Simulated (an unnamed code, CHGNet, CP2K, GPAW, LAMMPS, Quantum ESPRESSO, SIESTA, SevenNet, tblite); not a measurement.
## Codes compared on glassy 76SiO2-24K2O (mol %) (114 atoms)

Aim: run glassy 76SiO2-24K2O (mol %) (114 atoms) in several programs and set results and cost side by side. A plane-wave run serves as the reference.

Main program and level: unnamed code; Kohn-Sham DFT, PBE, PAW, plane waves.

## Step 1: The structure

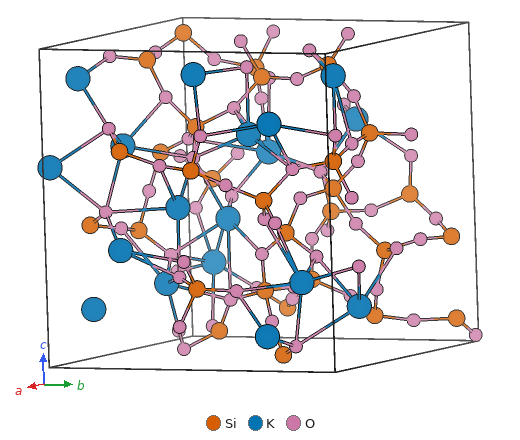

Start, viewed slightly off an axis; silicon orange, potassium blue, oxygen pink. Bonds to atoms that aren't drawn are left out. Some periodic images of atoms are drawn too.

The cell holds 114 atoms: 29 Si, 18 K and 67 O. Cell: a = 12.299 Å, b = 12.299 Å, c = 12.299 Å, α = 90.0°, β = 90.0°, γ = 90.0°. 114 atoms (29 Si, 18 K, 67 O) placed at random at 2.38 g/cm³, melted at 4000 K for 10 ps at fixed volume with the Morse and Coulomb pair potential with partial charges (Pedone, Malavasi, Menziani, Cormack and Segre, J. Phys. Chem. B 110, 11780 (2006)). Quenched from 4000 K to 300 K at 25 K/ps and fixed volume, held 10 ps at zero pressure, then minimised at fixed cell.

## Step 2: Reference: unnamed code, plane waves

The PAW files are the set soft_2.

The input, input.yaml:

```yaml
crystal:
  lattice:
    - [12.29903, 0.0, 0.0]
    - [0.0, 12.29903, 0.0]
    - [0.0, 0.0, 12.29903]
  atoms:
    - { symbol: Si, position: [0.58402, 0.6329, 0.39146] }
    - { symbol: Si, position: [0.11988, 0.97684, 0.33943] }
    - { symbol: Si, position: [0.01006, 0.78031, 0.45872] }
    - { symbol: Si, position: [0.36591, 0.09351, 0.61464] }
    [... 104 atom lines left out ...]
    - { symbol: O, position: [0.54704, 0.52785, 0.31985] }
    - { symbol: O, position: [0.81327, 0.12062, 0.47123] }
    - { symbol: O, position: [0.97457, 0.44808, 0.13182] }
    - { symbol: O, position: [0.20193, 0.53006, 0.3335] }
    - { symbol: O, position: [0.87014, 0.57152, 0.56819] }
    - { symbol: O, position: [0.07252, 0.2657, 0.16234] }
kpoints:
  mp_grid: { grid: [1, 1, 1] }
hamiltonian:
  xc: pbe
scf:
  occupations: { method: fermi_dirac, width: 0.05 }
output:
  forces: true
  eigenvalues: true
  populations: true
  stress: true
```

On the command line:

```
dft run input.yaml --threads 4 --pin off --max-ram 15872MiB --backend cpu --events-out ev --progress --plain --runs-dir out
```

Numbers of over 12 decimals in the logs are rounded to 6 here.

Output:

```text
[...]
Pseudopotentials: kind: paw
Pseudopotential: Si, paw, valence charge 4, recommended cutoff 420 eV (normal), Si.paw
Pseudopotential: K, paw, valence charge 9, recommended cutoff 420 eV (normal), K.paw
Pseudopotential: O, paw, valence charge 6, recommended cutoff 420 eV (normal), O.paw
[...]
Crystal: 114 atoms, lattice volume = 1860.427 Å³
Basis set: ecut = 420 eV, 36377 PW (Γ), exchange–correlation on 180×180×180 points (8 copies of the dense FFT grid, shifted against one another)
Bands: 454, of which v1, the nominal top of the filled ones, is band 340 counted from 1 (339 counted from 0)
Symmetry: 1 space group operations
Space group: P1 (ITA 1), of the structure as read, at distance tolerance 1.2e-4 Å
k-points: 1
[...]
Initial density: superposition of atomic densities (neutral atoms: chi_scale 0, normalization atom), corrected by the library's trained network
Initial wavefunctions: pseudopotential atomic-orbital guess
[...]
SCF iter   1: F=—  HF=-84253.724334 eV  |F-HF|=—  |Δ(HF+E_count)|=         —  Δρ=1.84e-3  dr2=1.24e-1  ethr=1.77e-3  ⟨swp⟩=6.0  Hψ=2133  notcnv=0  defer=94
preconditioner: auto → Resta (q_TF=auto, 2.307 Å⁻¹)  ε∞=2.9  [insulator: Δε(μ)=2.463 eV  Ē_g=15.694 eV  σ=0.050 eV  W_gap=1.00  n_scr=388 (ndim 8)  ℏωp=21.8 eV  f_vac=0.191  D(μ)=0.00/eV (n_scr^D=0)  ε∞_Penn≈2.9]
[...]
SCF iter   8: F=—  HF=-84253.713916 eV  |F-HF|=—  |Δ(HF+E_count)|=   1.33e-6  Δρ=8.41e-6  dr2=1.14e-6  ethr=4.32e-10  ⟨swp⟩=2.0  Hψ=668  notcnv=0  defer=108
SCF iter   9: F=-84253.713916 eV  HF=-84253.713916 eV  |F-HF|=8.89e-9  |Δ(HF+E_count)|=   6.85e-8  Δρ=1.80e-6  dr2=6.45e-8  ethr=1.47e-11  ⟨swp⟩=16.0  Hψ=3211  notcnv=0
SCF 1 converged in 9 iterations: F = -84253.713916 eV  dr2 = 6.45e-8
[...]
SCF converged after 9 iterations
Free energy (F): -84253.713916 eV
Harris-Foulkes:  -84253.713916 eV  (|F-HF|=8.89e-9)
Internal energy: -84253.713916 eV  (E = F + TS)
E sigma→0 (E₀):  -84253.713916 eV
Fermi energy:    5.194516 eV
--- Per-component energies (eV) ---
[...]
Σ components = -84253.713916   (vs F -84253.713916, Δ=0.00e0)
--- Forces (eV/Å), atoms counted from 1 ---
  atom   1  Si    -1.43017246     2.17240333    -0.23834310
  atom   2  Si     1.96191287    -1.54197155     0.45709543
  atom   3  Si     0.20832024    -1.26864522     1.33502999
  atom   4  Si     1.06591020     0.19837953    -1.55644851
[...]
atom 114  O     -0.14170949    -2.17052835     0.86123705
  max |Σ_I F_I| component: 3.09e-5 eV/Å
--- Stress (GPa, compression-positive) ---
        4.817476      -0.848973       0.663945
       -0.848974       4.287224       0.201251
        0.663943       0.201252       4.659445
  P = ⅓ Tr σ = 4.5880 GPa (45.880 kbar)
--- Band table (eV) ---
  k-point 0: bands = ["-26.4039", "-26.2398", "-26.1653", "-25.9784", [... 438 levels ...], "12.1235", "12.1521", "12.1779", "12.1980", "12.2491", "12.2864", "12.2986", "12.3141", "12.3424", "12.3680", "12.3747", "12.4064"]
--- Löwdin populations: 114 sites ---
  site symbol       q [e]
     0     Si      2.2932
     1     Si      2.2389
     2     Si      2.2853
[...]
113      O      6.9907
  spilling = 0.011338 (of n_electrons = 680.000000)
```

Elapsed: 38 s, on 4 threads of Arm Neoverse V1, shared host; peak memory 2.6 GiB.

Reading the cycles: dr2 is the Hartree energy of the density residual (eV), the measure of convergence; HF is the Harris–Foulkes estimate of the energy, which meets the free energy F at convergence.

Read from the output:

```
free energy                                      : -84253.7139 eV
free energy per atom                             : -739.0677 eV/atom
SCF cycles                                       : 9
pressure                                         : 4.588 GPa
r.m.s. force component                           : 0.9849 eV/Å
longest force                                    : 3.829 eV/Å
Fermi energy                                     : 5.195 eV
gap (highest filled to lowest empty level) : 2.135 eV
spilling of the projection                       : 0.01134
```

Neighbours are counted within 2.08 Å (O-Si), 3.23 Å (O-K).

Length of the force by element and coordination:

```
element  coordination  atoms  mean length of the force (eV/Å)  spread  least   most
      K           all     18                            0.481   0.281  0.144   1.22
      K             3      2                            0.690  0.0722  0.618  0.762
      K             4      8                            0.419   0.214  0.209  0.872
      K             5      3                            0.451   0.219  0.150  0.666
      K             6      4                            0.606   0.387  0.166   1.22
      K             7      1                            0.144       0  0.144  0.144
      O           all     67                             1.57   0.767  0.295   3.47
      O             2     23                             1.03   0.448  0.295   1.89
      O             3     26                             1.67   0.806  0.332   3.47
      O             4     15                             2.02   0.585   1.19   2.84
      O             5      2                             2.41   0.224   2.19   2.64
      O             6      1                             2.70       0   2.70   2.70
     Si           all     29                             1.92   0.716  0.880   3.83
```

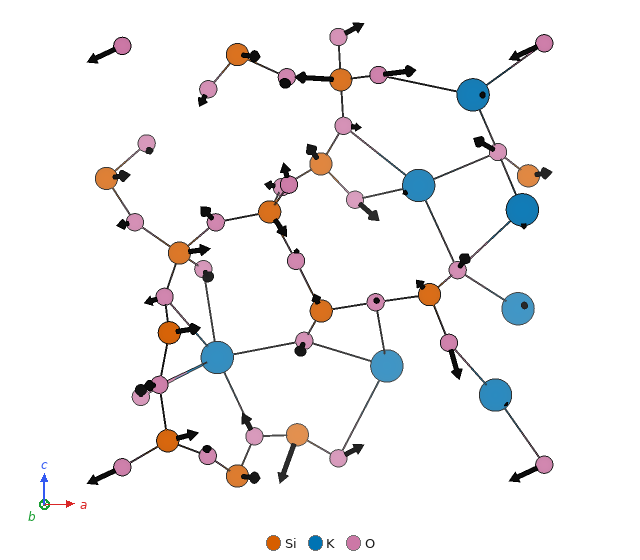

Forces as arrows; the longest in the cell is 3.83 eV/Å. Drawn is a slice 4 Å thick, seen along the normal of the ac plane. Bonds to atoms that aren't drawn are left out.

Löwdin charges by element and coordination (they lack the spilled electrons, 0.068 e an atom on average):

```
element  coordination  atoms  mean charge (e)  spread   least    most
      K           all     18            0.870  0.0063   0.856   0.881
      K             3      2            0.880  0.0013   0.879   0.881
      K             4      8            0.869  0.0042   0.861   0.873
      K             5      3            0.872  0.0014   0.871   0.874
      K             6      4            0.865  0.0072   0.856   0.876
      K             7      1            0.868       0   0.868   0.868
      O           all     67           -0.866  0.0821   -1.04  -0.786
      O             2     23           -0.807  0.0122  -0.838  -0.786
      O             3     26           -0.862  0.0674   -1.00  -0.801
      O             4     15           -0.930  0.0846   -1.03  -0.814
      O             5      2            -1.03  0.0026   -1.03   -1.02
      O             6      1            -1.04       0   -1.04   -1.04
     Si           all     29             1.73  0.0532    1.61    1.79
```

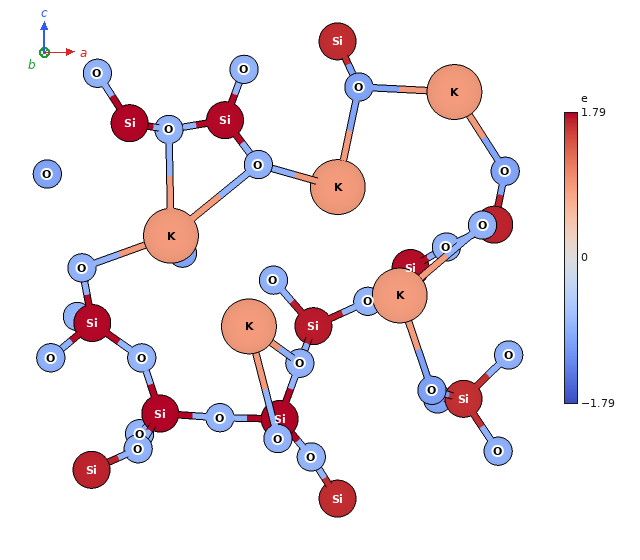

Atoms coloured by Löwdin charge. Drawn is a slice 4 Å thick, seen along the normal of the ac plane. Bonds to atoms that aren't drawn are left out.

The levels nearest the highest filled one (over half full), pooled over k-points and spins:

```
level less the highest filled one (eV)  occupation
                                -0.647           2
                                -0.579           2
                                -0.563           2
                                -0.457           2
                                -0.169           2
                                     0           2
                                  2.14           0
                                  2.97           0
                                  3.33           0
                                  3.67           0
                                  3.81           0
                                  3.85           0
```

## Step 3: Structure statistics

Density 2.31 g/cm³, 16.32 Å³ an atom.

Pair distribution functions g(r), in bins of 0.2 Å:

```
r (Å)  total   O-O   O-Si   O-K  Si-Si  Si-K   K-K
 1.50   1.36  0.00   4.55  0.00   0.00  0.00  0.00
 1.70   3.73  0.00  12.45  0.00   0.00  0.00  0.00
 1.90   0.00  0.00   0.00  0.00   0.00  0.00  0.00
 2.10   0.00  0.00   0.00  0.00   0.00  0.00  0.00
 2.30   0.00  0.00   0.00  0.00   0.00  0.00  0.00
 2.50   1.10  2.81   0.00  0.74   0.00  0.00  0.00
 2.70   2.50  5.43   0.00  3.19   0.00  0.00  1.19
 2.90   0.43  0.12   0.00  1.84   0.59  0.00  0.52
 3.10   0.67  0.17   0.11  0.77   6.16  0.29  0.47
 3.30   0.67  0.48   0.39  0.67   2.02  1.03  2.13
 3.50   0.89  0.59   0.86  0.86   0.00  2.67  2.27
 3.70   1.15  0.79   1.67  0.72   0.00  2.47  1.70
 3.90   1.26  0.78   2.03  1.01   0.11  1.96  1.19
 4.10   1.27  0.91   2.05  0.69   0.52  1.78  1.35
 4.30   1.11  0.71   1.80  0.93   1.04  0.93  0.48
 4.50   0.92  1.09   0.77  0.91   1.22  0.56  0.91
 4.70   0.95  1.06   0.59  1.20   1.58  0.64  1.26
 4.90   1.07  1.34   0.73  1.32   1.11  0.59  1.14
 5.10   1.34  2.07   0.76  1.35   1.29  0.38  1.42
 5.30   0.85  1.06   0.65  0.92   1.00  0.51  0.64
 5.50   0.87  0.80   0.77  1.02   1.05  1.03  0.90
 5.70   0.83  0.73   0.95  0.72   1.24  0.78  0.84
 5.90   0.82  0.69   0.99  0.74   0.92  1.02  0.53
```

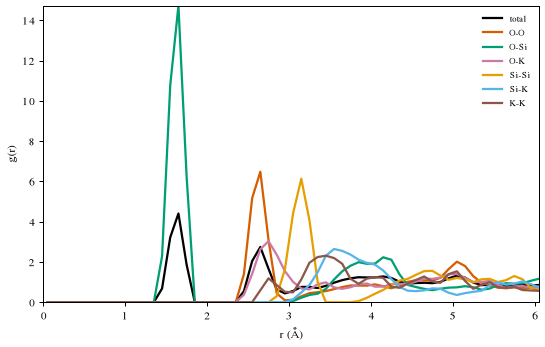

Pair distribution functions, lightly smoothed, with peaks cut at 14.

Bonds by pair of elements; cutoffs follow the first minimum of g(r), held within bounds set by covalent radii, and pairs that aren't listed don't count as bonded:

```
pair A-B  cutoff (Å)  bonds  mean length (Å)  spread (Å)  shortest (Å)  B about A  A about B
    O-Si        2.08    116             1.61       0.036          1.51       1.73          4
     O-K        3.23     84             2.81       0.171          2.51       1.25       4.67
```

How many atoms have how many bonded neighbours:

```
element  mean   2   3   4  5  6  7
      K  4.67   0   2   8  3  4  1
      O  2.98  23  26  15  2  1  0
     Si     4   0   0  29  0  0  0
```

Oxygen atoms by the number of network formers (Si, P, Ge, B, Al, As, Ga) bound to them:

```
network formers bound to O  O atoms  per cent
                         0        0         0
                         1       18      26.9
                         2       49      73.1
```

Network units: each former by its oxygen neighbours and how many of them bridge to another former:

```
former  O neighbours  bridging O  atoms
    Si             4           2      3
    Si             4           3     12
    Si             4           4     14
```

Rings of the network by King's shortest-path rule, up to 12 atoms, one path for each pair of neighbours; H, halogens, alkali and alkaline-earth atoms are left out, and the last column divides by all other atoms, bonded or not:

```
ring size (atoms)  rings  per network atom
                6      1              0.01
                8      5             0.052
               10      8             0.083
               12      9             0.094
```

## Step 4: The ladder

The programs:
- CHGNet: machine-learned potential, published weights.
- CP2K 2026.2: Gaussian basis with GTH pseudopotentials and a plane-wave density; labels give functional, basis (MOLOPT sets; SR short-range, UZH the newer set with its own potentials), grid cutoff/relative cutoff and solver (OT: orbital transformation; TRS4, TC2, SIGN: linear-scaling purification with its sparsity filter), or its built-in tight binding.
- GPAW 26.7.0: PAW with atomic orbitals (LCAO), plane waves or a real-space grid of spacing h.
- Quantum ESPRESSO 7.5: plane waves; labels (QE) give functional, pseudopotential set and cutoffs of waves/density.
- SIESTA 5.4.2: numerical atomic orbitals, whose automatically made sets are far from complete, with PseudoDojo norm-conserving potentials that we converted to its format (checked against plane waves on the same files for H, C, O, Si, Ge and Ca alone); labels give functional, basis size, energy shift and mesh cutoff.
- SevenNet: machine-learned potential, published weights.
- tblite 0.8.0: extended tight binding, driven from Python.

All use the same cell and atoms; the electronic-structure runs use the same k-mesh, and an electronic temperature of 580 K (0.05 eV) where levels are smeared.

(Part 1 of 2 ends here.)

[Also dropped from logs without a mark: logging warnings of Python, and SIESTA's first energy breakdown and zero terms.]

[Logs are printed without paths, hosts, clocks, repeated set-up lines and the standing remarks that a program may print on its own settings, such as how far it seeks lower states.]

[Hosts, paths, dates, database ids (printed as entryN), source tags and the programs' standing remarks are cut or masked in the printed files.]
